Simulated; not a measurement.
# C on the Si site in SiO₂: how the atoms around it move

C on the Si site in SiO₂, a crystal with space group P3₁21: charge state +1, in a supercell of 72 atoms whose total spin moment was set to 1 μB. The atoms were relaxed with r²SCAN.

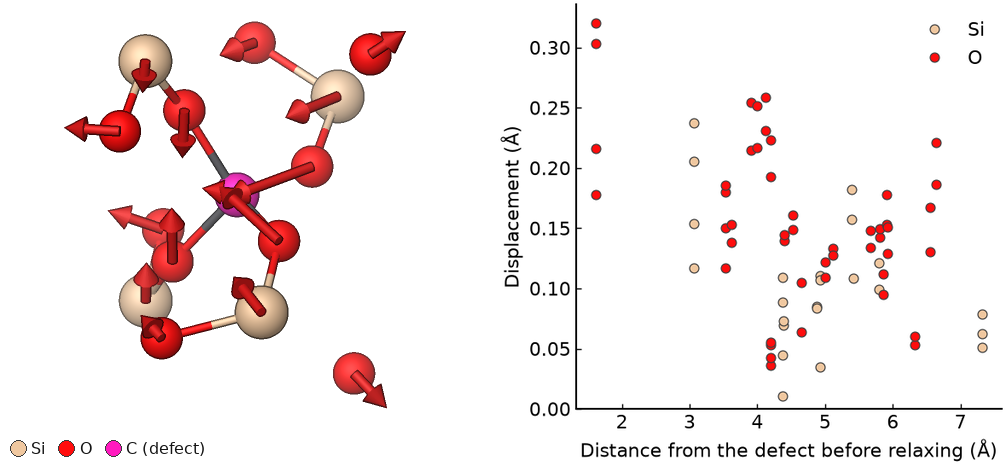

Left: the surroundings of the defect before relaxing, with arrows 5 times as long as the displacements. Right: how far each other atom moves.

The nearest neighbours of the C atom are four O. Their distance from it shrinks from 1.61 to 1.39 Å on average. C itself leaves the site's centre by 0.11 Å. The largest displacement of another atom is 0.32 Å; beyond 4.9 Å, half the shortest distance between a defect and its periodic image, no atom moves by more than 0.23 Å.

Run time: 6.4 min on 4 threads of Arm Neoverse V2, shared host (relaxation of atoms, r2SCAN, spin-polarised, Si23CO48, 72 atoms, charge +1, k-mesh 1×1×1, cutoff 500 eV).
